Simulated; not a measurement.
HfSiO₄: geometry relaxation (part 1 of 3)

System: HfSiO₄ (P1, 36 atoms in the cell).
Method: DFT PBEsol, scalar-relativistic, plane waves, PAW, no spin polarisation.

The structure derives from a Materials Project entry. It belongs to a series of runs on one base structure; here: the perfect supercell shaken and relaxed. Figures and captions count atoms from 1; the log counts them from 0 in places.

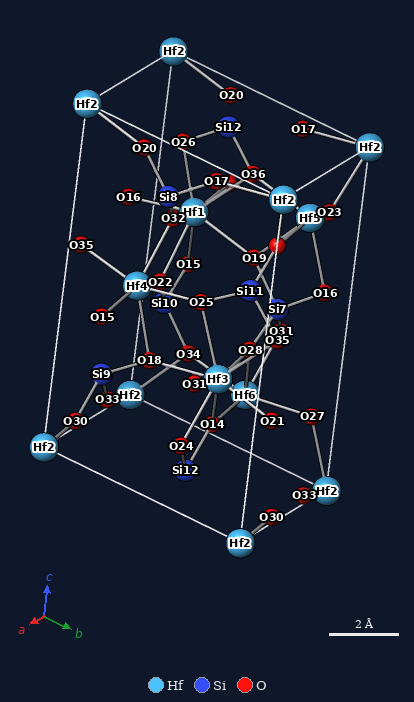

*The structure as given in the input (ball-and-stick view of the cell of the calculation, seen slightly off an axis; atoms are numbered from 1 in the order of the input). An atom can appear more than once, as a periodic image.*

Input
```yaml
crystal:
  lattice:
    - [0.0, 6.582023392, 0.0]
    - [6.582023392, 0.0, 0.0]
    - [-3.291011696, -3.291011696, -8.9492009003]
  atoms:
    - { symbol: Hf, position: [0.3279944772, 0.324336911, 0.6705954501] }
    - { symbol: Hf, position: [1.0054309865, 1.0052343066, 1.0001960439] }
    - { symbol: Hf, position: [0.6653034941, 0.6691740109, 0.3320440388] }
    - { symbol: Hf, position: [0.7478966436, 0.2560141712, 0.5014948125] }
    - { symbol: Hf, position: [0.4217886802, 0.9203037929, 0.8346225418] }
    - { symbol: Hf, position: [0.0713502389, 0.5817352883, 0.1713691199] }
    - { symbol: Si, position: [0.2552152276, 0.755877729, 0.4967440892] }
    - { symbol: Si, position: [0.9150853098, 0.4165492345, 0.8311084143] }
    - { symbol: Si, position: [0.5794083896, 0.0735854075, 0.16723069] }
    - { symbol: Si, position: [0.1586151483, 0.1716951153, 0.3392347533] }
    - { symbol: Si, position: [0.8249145012, 0.8322422792, 0.6595259407] }
    - { symbol: Si, position: [0.4982329787, 0.5037141856, -0.0051254719] }
    - { symbol: O, position: [0.7097189142, 0.889496295, 0.7888132875] }
    - { symbol: O, position: [0.3794940517, 0.5568883117, 0.1260006465] }
    - { symbol: O, position: [0.0348585132, 0.2135234024, 0.443437038] }
    - { symbol: O, position: [0.3135121783, 0.9935740572, 0.6206441741] }
    - { symbol: O, position: [0.9700451383, 0.6581853315, 0.9517949039] }
    - { symbol: O, position: [0.6463921142, 0.3208751183, 0.2867792313] }
    - { symbol: O, position: [0.3113183311, 0.6316542538, 0.621273637] }
    - { symbol: O, position: [0.9787715144, 0.2951270443, 0.9496289027] }
    - { symbol: O, position: [0.6484063893, 0.9448462085, 0.2858195738] }
    - { symbol: O, position: [0.4104197641, 0.2344288567, 0.4559236072] }
    - { symbol: O, position: [0.0806876982, 0.8790788523, 0.7871796914] }
    - { symbol: O, position: [0.7368456502, 0.5569722203, 0.1177762529] }
    - { symbol: O, position: [0.7666633444, 0.5795010844, 0.546789367] }
    - { symbol: O, position: [0.441148215, 0.270823864, 0.8781029142] }
    - { symbol: O, position: [0.1116431066, 0.9279706577, 0.2113893638] }
    - { symbol: O, position: [0.3765870723, 0.6918372507, 0.3798539866] }
    - { symbol: O, position: [0.0395993351, 0.3633310301, 0.7210032934] }
    - { symbol: O, position: [0.7138259627, 0.026756552, 0.0384525709] }
    - { symbol: O, position: [0.0002577462, 0.6865760233, 0.3752053645] }
    - { symbol: O, position: [0.6795121625, 0.3602114036, 0.7158951118] }
    - { symbol: O, position: [0.3377759263, 0.0238367135, 0.0430317912] }
    - { symbol: O, position: [0.0960939749, 0.2925782746, 0.2148388779] }
    - { symbol: O, position: [0.7590118481, 0.9654116609, 0.5419083183] }
    - { symbol: O, position: [0.4470287371, 0.627809932, 0.8846425973] }
basis:
  ecutwfc: 420
  xc_grid: 2
kpoints:
  mp_grid: { grid: [2, 2, 2], shift: [0.0, 0.0, 0.0] }
hamiltonian:
  xc: pbesol
scf:
  occupations: { method: gaussian, width: 0.02 }
output:
  forces: true
  stress: false
  eigenvalues: true
relax:
  adjacent_minimum: "off"
  f_tol: 0.03
  max_steps: 25
```

Hardware: 8 threads of Arm Neoverse V2, 24 GiB of memory available, shared host.

Command:
```bash
dft run input.yaml --threads 8 --pin off --max-ram 16384MiB --backend cpu --events-out ev --progress --plain --runs-dir out
```

The program's output
```
Engine: dft, aarch64-unknown-linux-gnu
Pseudopotentials: kind: paw
Pseudopotential: Hf, paw, valence charge 26, recommended cutoff 420 eV (normal), Hf.paw
Pseudopotential: Si, paw, valence charge 4, recommended cutoff 420 eV (normal), Si.paw
Pseudopotential: O, paw, valence charge 6, recommended cutoff 420 eV (normal), O.paw
Functional definition: PBEsol
  exchange = pbesol_x
  correlation = pbesol_c
Crystal: 36 atoms, lattice volume = 387.707 Å³
Basis set: ecut = 420 eV, 7565 PW (Γ), exchange–correlation on 90×90×144 points (8 copies of the dense FFT grid, shifted against one another)
Bands: 198, of which v1, the nominal top of the filled ones, is band 162 counted from 1 (161 counted from 0)
Symmetry: 1 space group operations
Space group: P1 (ITA 1), of the structure as read, at distance tolerance 7.3e-5 Å
k-points: 8
Non-local potential: Hf, projectors of the file, l = 0: 3, l = 1: 2, l = 2: 2, l = 3: 3
Non-local potential: Si, projectors of the file, l = 0: 2, l = 1: 2, l = 2: 2
Non-local potential: O, projectors of the file, l = 0: 2, l = 1: 2, l = 2: 1
PAW form: soft (Blöchl's): semilocal exchange-correlation on the pseudo side does not see the compensation charge
PAW frozen core: Hf, regenerated for the run's functional, and the local potential with it (the file was generated under x = pbe(κ = 0.804, μ = 0.2195149727645171), c = pbe(β = 0.06672455060314922))
PAW frozen core: Si, regenerated for the run's functional, and the local potential with it (the file was generated under x = pbe(κ = 0.804, μ = 0.2195149727645171), c = pbe(β = 0.06672455060314922))
PAW frozen core: O, regenerated for the run's functional, and the local potential with it (the file was generated under x = pbe(κ = 0.804, μ = 0.2195149727645171), c = pbe(β = 0.06672455060314922))
PAW one-centre angular grid: Hf, 590 points (default); XC on 64 Gauss nodes
PAW one-centre angular grid: Si, 110 points (default); XC on 64 Gauss nodes
PAW one-centre angular grid: O, 110 points (default); XC on 64 Gauss nodes
Initial density: superposition of atomic densities (neutral atoms: chi_scale 0, normalization atom), corrected by the library's trained network
Initial wavefunctions: pseudopotential atomic-orbital guess
Functional: x = pbesol(κ = 0.804, μ = 0.12345679012345678), c = pbesol(β = 0.046)
SCF iter   1: F=—  HF=-110830.689156 eV  |F-HF|=—  |Δ(HF+E_count)|=         —  Δρ=1.66e-2  dr2=8.82e-1  ethr=1.77e-3  ⟨swp⟩=6.1  Hψ=6161  notcnv=0  defer=64
preconditioner: auto → Resta (q_TF=auto, 2.648 Å⁻¹)  ε∞=4.6  [insulator: Δε(μ)=4.664 eV  Ē_g=17.445 eV  σ=0.020 eV  W_gap=1.00  n_scr=118 (ndim 8)  ℏωp=33.3 eV  f_vac=0.045  D(μ)=0.00/eV (n_scr^D=0)  ε∞_Penn≈4.6]
SCF iter   2: F=—  HF=-110830.450992 eV  |F-HF|=—  |Δ(HF+E_count)|=   2.38e-1  Δρ=2.41e-3  dr2=9.97e-3  ethr=2.72e-4  ⟨swp⟩=2.0  Hψ=2451  notcnv=0  defer=233
SCF iter   3: F=—  HF=-110830.451200 eV  |F-HF|=—  |Δ(HF+E_count)|=   2.08e-4  Δρ=1.27e-3  dr2=3.79e-3  ethr=3.08e-6  ⟨swp⟩=2.0  Hψ=2390  notcnv=0  defer=233
SCF iter   4: F=—  HF=-110830.452278 eV  |F-HF|=—  |Δ(HF+E_count)|=   1.08e-3  Δρ=5.05e-4  dr2=6.77e-4  ethr=1.17e-6  ⟨swp⟩=2.0  Hψ=2617  notcnv=0  defer=233
SCF iter   5: F=—  HF=-110830.452006 eV  |F-HF|=—  |Δ(HF+E_count)|=   2.72e-4  Δρ=1.16e-4  dr2=4.15e-5  ethr=2.09e-7  ⟨swp⟩=3.0  Hψ=2647  notcnv=0  defer=233
SCF iter   6: F=-110830.452023 eV  HF=-110830.452029 eV  |F-HF|=5.94e-6  |Δ(HF+E_count)|=   2.24e-5  Δρ=5.04e-5  dr2=8.78e-6  ethr=6.94e-9  ⟨swp⟩=10.8  Hψ=7287  notcnv=0
SCF 1 converged in 6 iterations: F = -110830.452023 eV  dr2 = 8.78e-6
  greatest PAW one-centre occupation: 0.999 electrons in one spin orbital (limit 2), on the Hf atom at site 0 (counted from 0), in its partial waves of l = 3
relax step   1: F+E_penalty+E_count = -110830.45202263 eV  Δ(F+E_penalty+E_count) = +0.000e0 eV  max|allowed force component| = 5.015e0 eV/Å  Δτ_max = 0.0000 Å  (6 SCF iters, dr2 threshold 2.25e-5 eV, accepted)
Initial density: handed on by an earlier stage of this run
Initial wavefunctions: those handed on with the density
iter 1 solved again at ethr=2.08e-4 eV; its pass at ethr=3.10e-3 eV (dr2=6.74e-1 eV) is discarded
SCF iter   1: F=—  HF=-110832.285665 eV  |F-HF|=—  |Δ(HF+E_count)|=         —  Δρ=1.60e-2  dr2=6.69e-1  ethr=2.08e-4  ⟨swp⟩=1.1  Hψ=5185  notcnv=0  defer=233
preconditioner: auto → Resta (q_TF=auto, 2.648 Å⁻¹)  ε∞=4.6  [insulator: Δε(μ)=5.163 eV  Ē_g=17.558 eV  σ=0.020 eV  W_gap=1.00  n_scr=118 (ndim 8)  ℏωp=33.3 eV  f_vac=0.042  D(μ)=0.00/eV (n_scr^D=0)  ε∞_Penn≈4.6]
SCF iter   2: F=—  HF=-110832.109678 eV  |F-HF|=—  |Δ(HF+E_count)|=   1.76e-1  Δρ=7.22e-3  dr2=1.12e-1  ethr=2.06e-4  ⟨swp⟩=3.4  Hψ=2712  notcnv=0  defer=233
SCF iter   3: F=—  HF=-110832.082273 eV  |F-HF|=—  |Δ(HF+E_count)|=   2.74e-2  Δρ=2.32e-3  dr2=1.30e-2  ethr=3.45e-5  ⟨swp⟩=3.4  Hψ=2715  notcnv=0  defer=233
SCF iter   4: F=—  HF=-110832.080114 eV  |F-HF|=—  |Δ(HF+E_count)|=   2.16e-3  Δρ=7.42e-4  dr2=1.80e-3  ethr=4.02e-6  ⟨swp⟩=2.0  Hψ=2593  notcnv=0  defer=233
SCF iter   5: F=—  HF=-110832.079994 eV  |F-HF|=—  |Δ(HF+E_count)|=   1.21e-4  Δρ=1.84e-4  dr2=1.61e-4  ethr=5.56e-7  ⟨swp⟩=2.0  Hψ=2599  notcnv=0  defer=233
SCF iter   6: F=-110832.079938 eV  HF=-110832.079966 eV  |F-HF|=2.81e-5  |Δ(HF+E_count)|=   2.83e-5  Δρ=9.55e-5  dr2=4.21e-5  ethr=3.09e-8  ⟨swp⟩=10.9  Hψ=8140  notcnv=0
SCF 2 converged in 6 iterations: F = -110832.079938 eV  dr2 = 4.21e-5
  greatest PAW one-centre occupation: 0.999 electrons in one spin orbital (limit 2), on the Hf atom at site 2 (counted from 0), in its partial waves of l = 3
relax step   2: F+E_penalty+E_count = -110832.07993753 eV  Δ(F+E_penalty+E_count) = -1.628e0 eV  max|allowed force component| = 2.678e0 eV/Å  Δτ_max = 0.0884 Å  (6 SCF iters, dr2 threshold 1.00e-4 eV, accepted)
SCF iter   1: F=—  HF=-110832.861668 eV  |F-HF|=—  |Δ(HF+E_count)|=         —  Δρ=1.16e-2  dr2=4.44e-1  ethr=1.25e-3  ⟨swp⟩=4.0  Hψ=3349  notcnv=0  defer=238
preconditioner: auto → Resta (q_TF=auto, 2.648 Å⁻¹)  ε∞=4.6  [insulator: Δε(μ)=5.286 eV  Ē_g=17.564 eV  σ=0.020 eV  W_gap=1.00  n_scr=118 (ndim 8)  ℏωp=33.3 eV  f_vac=0.041  D(μ)=0.00/eV (n_scr^D=0)  ε∞_Penn≈4.6]
SCF iter   2: F=—  HF=-110832.746367 eV  |F-HF|=—  |Δ(HF+E_count)|=   1.15e-1  Δρ=5.15e-3  dr2=8.30e-2  ethr=1.37e-4  ⟨swp⟩=3.1  Hψ=3110  notcnv=0  defer=240
SCF iter   3: F=—  HF=-110832.723428 eV  |F-HF|=—  |Δ(HF+E_count)|=   2.29e-2  Δρ=1.87e-3  dr2=9.88e-3  ethr=2.56e-5  ⟨swp⟩=3.4  Hψ=2693  notcnv=0  defer=240
SCF iter   4: F=—  HF=-110832.721442 eV  |F-HF|=—  |Δ(HF+E_count)|=   1.99e-3  Δρ=5.28e-4  dr2=9.77e-4  ethr=3.05e-6  ⟨swp⟩=2.4  Hψ=2495  notcnv=0  defer=240
SCF iter   5: F=—  HF=-110832.721330 eV  |F-HF|=—  |Δ(HF+E_count)|=   1.12e-4  Δρ=1.47e-4  dr2=9.48e-5  ethr=3.01e-7  ⟨swp⟩=2.4  Hψ=2826  notcnv=0  defer=239
SCF iter   6: F=-110832.721292 eV  HF=-110832.721308 eV  |F-HF|=1.54e-5  |Δ(HF+E_count)|=   2.20e-5  Δρ=7.62e-5  dr2=2.56e-5  ethr=2.93e-8  ⟨swp⟩=12.1  Hψ=7234  notcnv=0
SCF 3 converged in 6 iterations: F = -110832.721292 eV  dr2 = 2.56e-5
  greatest PAW one-centre occupation: 0.999 electrons in one spin orbital (limit 2), on the Hf atom at site 1 (counted from 0), in its partial waves of l = 3
relax step   3: F+E_penalty+E_count = -110832.72129243 eV  Δ(F+E_penalty+E_count) = -6.414e-1 eV  max|allowed force component| = 5.815e-2 eV/Å  Δτ_max = 0.0697 Å  (6 SCF iters, dr2 threshold 1.00e-4 eV, accepted)
iter 1 solved again at ethr=7.92e-9 eV; its pass at ethr=3.10e-3 eV (dr2=2.56e-5 eV) is discarded
SCF iter   1: F=—  HF=-110832.721444 eV  |F-HF|=—  |Δ(HF+E_count)|=         —  Δρ=7.63e-5  dr2=2.56e-5  ethr=7.92e-9  ⟨swp⟩=1.0  Hψ=3712  notcnv=0
preconditioner: auto → Resta (q_TF=auto, 2.648 Å⁻¹)  ε∞=4.6  [insulator: Δε(μ)=5.375 eV  Ē_g=17.553 eV  σ=0.020 eV  W_gap=1.00  n_scr=118 (ndim 8)  ℏωp=33.3 eV  f_vac=0.040  D(μ)=0.00/eV (n_scr^D=0)  ε∞_Penn≈4.6]
SCF iter   2: F=—  HF=-110832.721305 eV  |F-HF|=—  |Δ(HF+E_count)|=   1.40e-4  Δρ=4.60e-5  dr2=1.10e-5  ethr=7.92e-9  ⟨swp⟩=2.2  Hψ=2418  notcnv=0
SCF iter   3: F=—  HF=-110832.721305 eV  |F-HF|=—  |Δ(HF+E_count)|=   7.00e-7  Δρ=2.90e-5  dr2=5.08e-6  ethr=3.40e-9  ⟨swp⟩=2.0  Hψ=1659  notcnv=0
SCF iter   4: F=—  HF=-110832.721306 eV  |F-HF|=—  |Δ(HF+E_count)|=   9.45e-7  Δρ=7.48e-6  dr2=1.71e-7  ethr=1.57e-9  ⟨swp⟩=2.0  Hψ=2279  notcnv=0
SCF iter   5: F=-110832.721306 eV  HF=-110832.721306 eV  |F-HF|=1.14e-8  |Δ(HF+E_count)|=  4.66e-10  Δρ=3.36e-6  dr2=3.25e-8  ethr=3.09e-11  ⟨swp⟩=6.0  Hψ=6061  notcnv=0
SCF 4 converged in 5 iterations: F = -110832.721306 eV  dr2 = 3.25e-8
relax step   4: F+E_penalty+E_count = -110832.72130640 eV  Δ(F+E_penalty+E_count) = -1.397e-5 eV  max|allowed force component| = 5.758e-2 eV/Å  Δτ_max = 0.0000 Å  (5 SCF iters, accepted)
SCF iter   1: F=—  HF=-110832.722892 eV  |F-HF|=—  |Δ(HF+E_count)|=         —  Δρ=6.22e-4  dr2=8.30e-4  ethr=8.46e-6  ⟨swp⟩=2.1  Hψ=2989  notcnv=0  defer=239
preconditioner: auto → Resta (q_TF=auto, 2.648 Å⁻¹)  ε∞=4.6  [insulator: Δε(μ)=5.380 eV  Ē_g=17.553 eV  σ=0.020 eV  W_gap=1.00  n_scr=118 (ndim 8)  ℏωp=33.3 eV  f_vac=0.040  D(μ)=0.00/eV (n_scr^D=0)  ε∞_Penn≈4.6]
SCF iter   2: F=—  HF=-110832.722744 eV  |F-HF|=—  |Δ(HF+E_count)|=   1.48e-4  Δρ=3.20e-4  dr2=2.15e-4  ethr=2.56e-7  ⟨swp⟩=1.0  Hψ=1824  notcnv=0  defer=239
SCF iter   3: F=—  HF=-110832.722696 eV  |F-HF|=—  |Δ(HF+E_count)|=   4.83e-5  Δρ=7.79e-5  dr2=1.77e-5  ethr=6.65e-8  ⟨swp⟩=2.0  Hψ=2573  notcnv=0  defer=239
SCF iter   4: F=—  HF=-110832.722256 eV  |F-HF|=—  |Δ(HF+E_count)|=   4.40e-4  Δρ=3.08e-5  dr2=2.85e-6  ethr=5.47e-9  ⟨swp⟩=2.0  Hψ=2448  notcnv=0  defer=239
SCF iter   5: F=—  HF=-110832.722256 eV  |F-HF|=—  |Δ(HF+E_count)|=   3.92e-7  Δρ=7.51e-6  dr2=1.86e-7  ethr=8.80e-10  ⟨swp⟩=2.0  Hψ=2390  notcnv=0  defer=239
SCF iter   6: F=-110832.722256 eV  HF=-110832.722256 eV  |F-HF|=1.06e-7  |Δ(HF+E_count)|=   1.21e-7  Δρ=3.81e-6  dr2=4.86e-8  ethr=3.09e-11  ⟨swp⟩=9.2  Hψ=7029  notcnv=0
SCF 5 converged in 6 iterations: F = -110832.722256 eV  dr2 = 4.86e-8
relax step   5: F+E_penalty+E_count = -110832.72225581 eV  Δ(F+E_penalty+E_count) = -9.494e-4 eV  max|allowed force component| = 1.194e-3 eV/Å  Δτ_max = 0.0070 Å  (6 SCF iters, accepted)
```

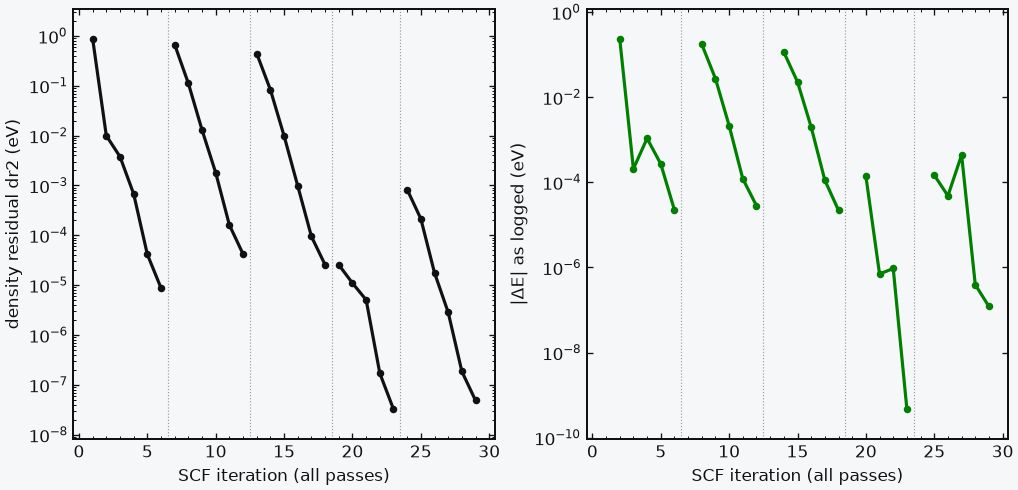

*Convergence of the self-consistent field: density residual dr2 and size of the energy change against the SCF iteration. The dotted lines part the SCF passes of the relaxation: geometry steps, rejected trials and re-solves on a re-selected basis.*

The 5 passes take 5 to 6 iterations each, 29 in all.

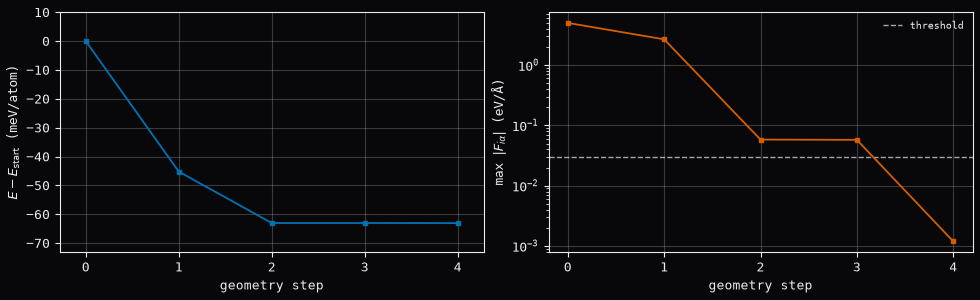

*Progress of the relaxation, step by step (the first geometry is step 0 here and step 1 in the log).*

Timing: the PBEsol relaxation behind this (36 atoms in its input) took 27 s on 8 threads of Arm Neoverse V2. The machine was shared with other jobs. The program was a development build.
